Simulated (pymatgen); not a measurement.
# Reading strain from powder lines: SrMnO₃

SrMnO₃, hexagonal, space group P6₃/mmc (No. 194); a = 5.421 Å and c = 13.378 Å (computed by DFT). Kinematic patterns for Co Kα radiation (1.7903 Å), computed for this cell and for copies with all axes scaled by +0.5 % and +2.0 %.

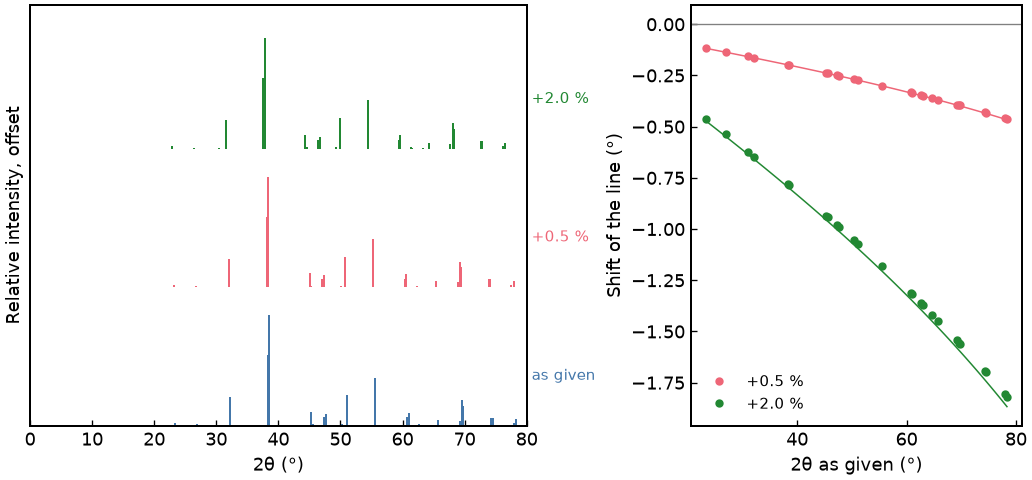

When every axis grows by 2.0 %, (101) at 23.31° moves by −0.46° and (109) at 78.35° by −1.82°. Differentiating Bragg's law gives Δ(2θ) = −2 tan θ · Δd/d (the curves on the right), so the same strain shifts lines at high angles most. That's why lattice constants are best taken from them.

Wall times of the underlying runs (pymatgen, X-ray powder pattern, SrMnO3): 3 runs, 1.5 to 1.6 s each, on 1 thread of Arm Neoverse V1, shared host.
